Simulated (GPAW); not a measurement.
Two runs on RbBr (Fm-3m).

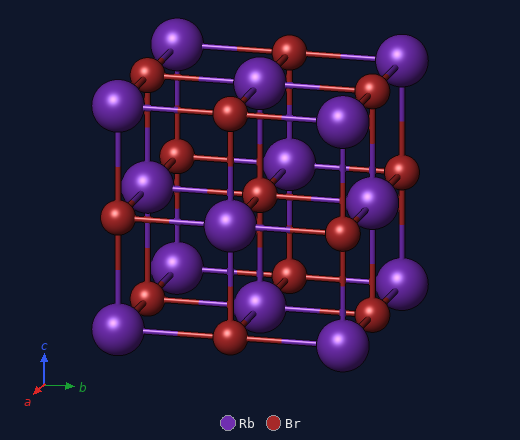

The structure (rubidium purple, bromine red). Some periodic images of atoms are drawn too.

The database entry behind the starting cell differs from later determinations by our own check (about 0.5 % short), so it need not match the best structure at ambient conditions.

It takes space group Fm-3m (No. 225, cubic). Conventional cell: a = 6.854 Å, b = 6.854 Å, c = 6.854 Å, α = 90.00°, β = 90.00°, γ = 90.00°. Rb has 6 Br at 3.43 Å nearest. Nearest to Br lie 6 Rb at 3.43 Å. Farther neighbours and most contacts between anions are not listed.

```xyz
2
Lattice="0.0000 3.4270 3.4270 3.4270 0.0000 3.4270 3.4270 3.4270 0.0000" Properties=species:S:1:pos:R:3 pbc="T T T"
Rb    0.0000    0.0000    0.0000
Br    3.4270    3.4270    3.4270
```

The cell and positions come from the Crystallography Open Database and are kept as given unless a step says otherwise.

The first (GPAW, G0W0 on PBE, PAW, 4×4×4 mesh, 130 bands, screening to 80 eV, Godby-Needs plasmon pole) moved the gap on the mesh from 4.37 eV to 6.67 eV.

What gap does the second give (GPAW, G0W0 on PBE, PAW, 4×4×4 mesh, 130 bands, screening to 80 eV, full frequency, Hilbert transform)?

6.71 eV, that is +0.04 eV from the first. These two treatments agree here; that need not hold for other pole counts or grids.

These stock PAW sets were not made for GW; the filled d or f shell of Br lies in the frozen core, which bears on start and correction.

In the G0W0 run levels were corrected at 1 k point alone, so a gap called «on the mesh» is the least over those, and an edge elsewhere would be missed.

Wall times in the study that this comes from, which may hold more runs than are used here (GPAW, PBE, RbBr, 2 atoms, k-mesh 4×4×4, cutoff 450 eV), all on 4 MPI ranks of Arm Neoverse V1, shared host:

| run | bands | screening cutoff | frequencies | wall time |
| --- | --- | --- | --- | --- |
| states at fixed density | 140 | – | – | 16 s |
| G0W0 | 130 | 80 eV | plasmon pole | 27 s |
| G0W0 | 130 | 80 eV | full frequency | 52 s |

Each time is that of one step. Some steps read the files of earlier runs, which need not all be listed here.

[Paths, hosts, dates, memory and timing lines, banners, echoed tables and standing remarks are left out of the program output.]

[Logs are printed without paths, hosts, clocks, repeated set-up lines and the standing remarks that a program may print on its own settings, such as how far it seeks lower states.]

[Runs of the session that timed out or met a known fault of the program may be left out.]

[Hosts, paths, dates, database ids (printed as entryN), source tags and the programs' standing remarks are cut or masked in the printed files.]
